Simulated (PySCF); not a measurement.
**GeH4 (SMILES [H][Ge]([H])([H])[H]): levels of theory compared**

Aim: a comparison of 6 runs (B2PLYP/STO-6G, B3LYP/STO-6G, PBE/STO-6G, wB97X-V/STO-6G, QCISD(T)/STO-6G, CISD/STO-6G) of GeH4. Input form: a Python script.

The results are computed with PySCF 2.14.0.

2 further runs of the same task are left out: 2 set aside as unsound or not needed.

## 1. The molecule

The species is GeH4 (5 atoms), meant as a singlet with charge 0. As SMILES, `[H][Ge]([H])([H])[H]`. Geometry: a GFN2-xTB relaxation, a rough one for these elements and not checked as a minimum.

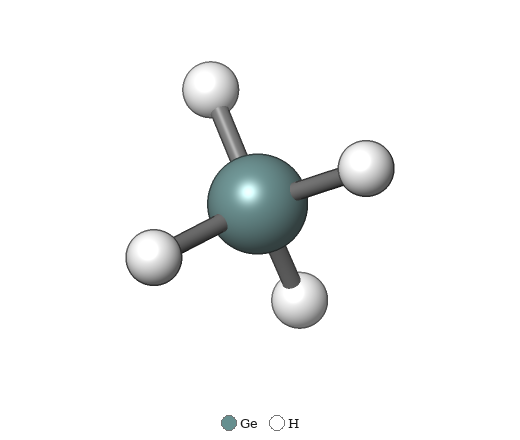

Viewed from a chosen angle; germanium teal, hydrogen white.

## 2. The energy at B2PLYP/STO-6G (run 1)

Input file job.py:

```python
from pyscf import gto, dft, mp

molecule = gto.M(
    atom=[
    ('Ge', (0.000120, 0.000440, -0.000220)),
    ('H', (0.011480, -0.018150, 1.481920)),
    ('H', (1.394900, 0.010030, -0.503500)),
    ('H', (-0.707610, 1.213950, -0.473620)),
    ('H', (-0.698890, -1.206270, -0.504580)),
],
    max_memory=1860,
    basis='sto-6g',
    verbose=4,
)

mf = dft.RKS(molecule)
mf.xc = '0.53*HF + 0.47*B88, 0.73*LYP'
mf.conv_tol = 1e-10
mf.grids.level = 5
mf.kernel()
if not mf.converged:
    mf = mf.newton().run(mf.mo_coeff, mf.mo_occ)

pt = mp.MP2(mf, frozen=9).run()
e_final = mf.e_tot + 0.27 * pt.e_corr
print('PT2 part  %.8f' % (0.27 * pt.e_corr))
print('Final energy', e_final)
```

On the command line:

```console
OMP_NUM_THREADS=1 python job.py
```

The log of the run:

```text
PySCF version 2.14.0

[INPUT] num. atoms = 5
[INPUT] num. electrons = 36
[INPUT] charge = 0
[INPUT] spin (= nelec alpha-beta = 2S) = 0
[INPUT] symmetry False subgroup None
[INPUT] Mole.unit = angstrom
[INPUT] Symbol           X                Y                Z      unit          X                Y                Z       unit  Magmom
[INPUT]  1 Ge     0.000120000000   0.000440000000  -0.000220000000 AA    0.000226767135   0.000831479495  -0.000415739747 Bohr   0.0
[INPUT]  2 H      0.011480000000  -0.018150000000   1.481920000000 AA    0.021694055910  -0.034298529161   2.800422938515 Bohr   0.0
[INPUT]  3 H      1.394900000000   0.010030000000  -0.503500000000 AA    2.635978971156   0.018953953029  -0.951477103719 Bohr   0.0
[INPUT]  4 H     -0.707610000000   1.213950000000  -0.473620000000 AA   -1.337189103003   2.294033028916  -0.895012087117 Bohr   0.0
[INPUT]  5 H     -0.698890000000  -1.206270000000  -0.504580000000 AA   -1.320710691197  -2.279519932279  -0.953518007933 Bohr   0.0

nuclear repulsion = 46.9969508191607
number of shells = 12
number of NR pGTOs = 132
number of NR cGTOs = 22
basis = sto-6g
ecp = {}

******** <class 'pyscf.dft.rks.RKS'> ********
method = RKS
initial guess = minao
damping factor = 0
level_shift factor = 0
DIIS = <class 'pyscf.scf.diis.CDIIS'>
diis_start_cycle = 1
diis_space = 8
diis_damp = 0
SCF conv_tol = 1e-10
SCF conv_tol_grad = None
SCF max_cycles = 50
direct_scf = True
direct_scf_tol = 1e-13
XC library pyscf.dft.libxc version 7.0.0
    S. Lehtola, C. Steigemann, M. J.T. Oliveira, and M. A.L. Marques.,  SoftwareX 7, 1–5 (2018)
XC functionals = 0.53*HF + 0.47*B88, 0.73*LYP
    A. D. Becke.,  Phys. Rev. A 38, 3098 (1988)
    C. Lee, W. Yang, and R. G. Parr.,  Phys. Rev. B 37, 785 (1988)
    B. Miehlich, A. Savin, H. Stoll, and H. Preuss.,  Chem. Phys. Lett. 157, 200 (1989)
radial grids:
    Treutler-Ahlrichs [JCP 102, 346 (1995); DOI:10.1063/1.469408] (M4) radial grids

becke partition: Becke, JCP 88, 2547 (1988); DOI:10.1063/1.454033
pruning grids: <function nwchem_prune>
grids dens level: 5
symmetrized grids: False
atomic radii adjust function: <function treutler_atomic_radii_adjust>
small_rho_cutoff = 0
Set gradient conv threshold to 1e-05
Initial guess from minao.
tot grids = 138896
init E= -2065.46055232168
  HOMO = -0.578237009606772  LUMO = 0.0886272046462412  gap/eV = 18.14630
cycle= 1 E= -2067.62632902033  delta_E= -2.17  |g|= 0.363  |ddm|= 2.17
  HOMO = -0.215228510575898  LUMO = 0.436832106608075  gap/eV = 17.74347
cycle= 2 E= -2067.67151223068  delta_E= -0.0452  |g|= 0.101  |ddm|= 0.826
  HOMO = -0.332929032548522  LUMO = 0.40901404629303  gap/eV = 20.18930
cycle= 3 E= -2067.67483818681  delta_E= -0.00333  |g|= 0.00404  |ddm|= 0.166
  HOMO = -0.333405323793457  LUMO = 0.409546364499569  gap/eV = 20.21675
cycle= 4 E= -2067.67484807945  delta_E= -9.89e-06  |g|= 0.000856  |ddm|= 0.0124
  HOMO = -0.333750333271507  LUMO = 0.409355275717932  gap/eV = 20.22093
cycle= 5 E= -2067.67484826019  delta_E= -1.81e-07  |g|= 3.2e-05  |ddm|= 0.00119
  HOMO = -0.333756399452088  LUMO = 0.409357630601351  gap/eV = 20.22116
cycle= 6 E= -2067.67484826079  delta_E= -5.95e-10  |g|= 1.59e-06  |ddm|= 8.7e-05
  HOMO = -0.333756715073659  LUMO = 0.409357754700176  gap/eV = 20.22117
cycle= 7 E= -2067.67484826079  delta_E= -2.27e-12  |g|= 8.99e-08  |ddm|= 4.46e-06
  HOMO = -0.3337567248879  LUMO = 0.409357767505965  gap/eV = 20.22118
Extra cycle  E= -2067.67484826079  delta_E=    0  |g|= 2.77e-08  |ddm|= 2.56e-07
converged SCF energy = -2067.67484826079

******** <class 'pyscf.mp.mp2.RMP2'> ********
nocc = 9, nmo = 13
frozen orbitals 9
E(RMP2) = -2067.73201902352  E_corr = -0.0571707627349689
E(SCS-RMP2) = -2067.74124513919  E_corr = -0.0663968784035747
E_corr(same-spin) = -0.00254773485967838
E_corr(oppo-spin) = -0.0546230278752905
PT2 part  -0.01543611
Final energy -2067.6902843667276
```

Run time: 8.7 s. Hardware: 1 thread of Arm Neoverse V1, shared host; peak memory 0.21 GiB.

## 3. The energy at B3LYP/STO-6G (run 2)

Input file run.py:

```python
# GeH4
from pyscf import gto, dft

mol = gto.M(
    atom='''
Ge     0.000227     0.000831    -0.000416
H      0.021694    -0.034299     2.800423
H      2.635979     0.018954    -0.951477
H     -1.337189     2.294033    -0.895012
H     -1.320711    -2.279520    -0.953518
''',
    unit='bohr',
    verbose=3,
    spin=0,
    max_memory=1860,
    basis='sto-6g',
)

ks = dft.RKS(mol, xc='b3lyp')
ks.grids.level = 5
ks.conv_tol = 1e-10
ks.kernel()
if not ks.converged:
    ks = ks.newton().run(ks.mo_coeff, ks.mo_occ)

e_final = ks.e_tot
print('E = %.10f Eh' % e_final)
```

On the command line:

```console
OMP_NUM_THREADS=1 python run.py
```

The log of the run:

```text
converged SCF energy = -2068.05598205264
E = -2068.0559820526 Eh
```

Wall time 3.3 s (1 thread of Arm Neoverse V1, shared host); peak memory 0.21 GiB.

Runs 3 to 5 aren't shown in full; the table further down has their settings and results.

## 4. The energy at CISD/STO-6G (run 6)

Input file input.xyz:

```xyz
5
GeH4
Ge     0.000120     0.000440    -0.000220
H      0.011480    -0.018150     1.481920
H      1.394900     0.010030    -0.503500
H     -0.707610     1.213950    -0.473620
H     -0.698890    -1.206270    -0.504580
```

Input file calc.py:

```python
# GeH4
from pyscf import gto, ci

system = gto.M(
    atom='input.xyz',
    max_memory=1860,
    charge=0,
    verbose=4,
    spin=0,
    basis='sto-6g',
)

hf = system.RHF()
hf.conv_tol = 1e-10
hf.kernel()
if not hf.converged:
    hf = hf.newton().run(hf.mo_coeff, hf.mo_occ)

cisd = ci.CISD(hf, frozen=9)
cisd.kernel()
e_tot = cisd.e_tot
print('E = %.10f Eh' % e_tot)
```

On the command line:

```console
OMP_NUM_THREADS=1 python calc.py
```

The log of the run:

```text
PySCF version 2.14.0

[INPUT] num. atoms = 5
[INPUT] num. electrons = 36
[INPUT] charge = 0
[INPUT] spin (= nelec alpha-beta = 2S) = 0
[INPUT] symmetry False subgroup None
[INPUT] Mole.unit = angstrom
[INPUT] Symbol           X                Y                Z      unit          X                Y                Z       unit  Magmom
[INPUT]  1 Ge     0.000120000000   0.000440000000  -0.000220000000 AA    0.000226767135   0.000831479495  -0.000415739747 Bohr   0.0
[INPUT]  2 H      0.011480000000  -0.018150000000   1.481920000000 AA    0.021694055910  -0.034298529161   2.800422938515 Bohr   0.0
[INPUT]  3 H      1.394900000000   0.010030000000  -0.503500000000 AA    2.635978971156   0.018953953029  -0.951477103719 Bohr   0.0
[INPUT]  4 H     -0.707610000000   1.213950000000  -0.473620000000 AA   -1.337189103003   2.294033028916  -0.895012087117 Bohr   0.0
[INPUT]  5 H     -0.698890000000  -1.206270000000  -0.504580000000 AA   -1.320710691197  -2.279519932279  -0.953518007933 Bohr   0.0

nuclear repulsion = 46.9969508191607
number of shells = 12
number of NR pGTOs = 132
number of NR cGTOs = 22
basis = sto-6g
ecp = {}

******** <class 'pyscf.scf.hf.RHF'> ********
method = RHF
initial guess = minao
damping factor = 0
level_shift factor = 0
DIIS = <class 'pyscf.scf.diis.CDIIS'>
diis_start_cycle = 1
diis_space = 8
diis_damp = 0
SCF conv_tol = 1e-10
SCF conv_tol_grad = None
SCF max_cycles = 50
direct_scf = True
direct_scf_tol = 1e-13
Set gradient conv threshold to 1e-05
Initial guess from minao.
init E= -2064.15846228955
  HOMO = -0.598419609364593  LUMO = 0.193432801121994  gap/eV = 21.54740
cycle= 1 E= -2066.58292089793  delta_E= -2.42  |g|= 0.36  |ddm|= 2.15
  HOMO = -0.393249600539198  LUMO = 0.553505639542117  gap/eV = 25.76252
cycle= 2 E= -2066.62753316553  delta_E= -0.0446  |g|= 0.0257  |ddm|= 0.597
  HOMO = -0.425613750129704  LUMO = 0.531147918274151  gap/eV = 26.03481
cycle= 3 E= -2066.62777826942  delta_E= -0.000245  |g|= 0.00597  |ddm|= 0.0403
  HOMO = -0.426669608409721  LUMO = 0.53041420866636  gap/eV = 26.04358
cycle= 4 E= -2066.62779612242  delta_E= -1.79e-05  |g|= 0.00075  |ddm|= 0.0131
  HOMO = -0.426612320834645  LUMO = 0.530505046245923  gap/eV = 26.04449
cycle= 5 E= -2066.62779648695  delta_E= -3.65e-07  |g|= 5.9e-05  |ddm|= 0.0021
  HOMO = -0.426612213789962  LUMO = 0.530503508086034  gap/eV = 26.04445
cycle= 6 E= -2066.62779648884  delta_E= -1.89e-09  |g|= 5.31e-06  |ddm|= 0.000141
  HOMO = -0.426613393842565  LUMO = 0.530502453850919  gap/eV = 26.04445
cycle= 7 E= -2066.62779648885  delta_E= -1.18e-11  |g|= 5.51e-08  |ddm|= 1.19e-05
  HOMO = -0.426613392013309  LUMO = 0.530502446797879  gap/eV = 26.04445
Extra cycle  E= -2066.62779648885  delta_E= 9.09e-13  |g|= 1.97e-08  |ddm|= 1.06e-07
converged SCF energy = -2066.62779648885

******** <class 'pyscf.ci.cisd.RCISD'> ********
CISD nocc = 9, nmo = 13
frozen orbitals 9
max_cycle = 50
direct = 0
conv_tol = 1e-09
max_cycle = 50
max_space = 12
lindep = 0
nroots = 1
Init t2, MP2 energy = -0.0424863923355945
RCISD converged
E(RCISD) = -2066.688927719515  E_corr = -0.06113123066238292
E = -2066.6889277195 Eh
```

It took 1.3 s on 1 thread of Arm Neoverse V1, shared host; peak memory 0.12 GiB.

## 5. The series

| run | level | frozen core orbitals | nlc grid | energy (Eh) | dipole moment (D) of the reference | HOMO energy (eV) | LUMO energy (eV) | wall time |
| --- | --- | --- | --- | --- | --- | --- | --- | --- |
| 1 | B2PLYP/STO-6G | 9 | – | -2067.690284 | 0.00 | -9.08 | 11.14 | 8.7 s |
| 2 | B3LYP/STO-6G | – | – | -2068.055982 | 0.00 | -5.90 | 8.83 | 3.3 s |
| 3 | PBE/STO-6G | – | – | -2067.671965 | 0.00 | -3.16 | 7.74 | 3.3 s |
| 4 | wB97X-V/STO-6G | – | 1 | -2067.909182 | 0.00 | -8.83 | 11.77 | 19 s |
| 5 | QCISD(T)/STO-6G | 9 | – | -2066.691247 | 0.00 | -11.61 | 14.44 | 1.2 s |
| 6 | CISD/STO-6G | 9 | – | -2066.688928 | 0.00 | -11.61 | 14.44 | 1.3 s |

## 6. Outcome

| quantity | value |
| --- | --- |
| run 6: total energy | -2066.68893 Eh |
| run 6: dipole moment (Hartree–Fock density) | 0.00 D |
| run 6: HOMO energy (Hartree–Fock orbitals) | -11.61 eV |
| run 6: LUMO energy (Hartree–Fock orbitals) | 14.44 eV |
| run 6: HOMO–LUMO gap (Hartree–Fock orbitals) | 26.04 eV |
| run 6: correlation energy (9 core orbitals frozen) | -61.1 mEh |

**Reading.** Over runs 1, 2, 3, 4 the HOMO–LUMO gap runs from 10.90 eV (PBE/STO-6G) to 20.60 eV (wB97X-V/STO-6G). Totals of different functionals can't be ranked against each other. In runs 1, 2, 3, 4, 5, 6 the basis is minimal, so the values are rough. All runs together took 37 s, the longest 19 s.
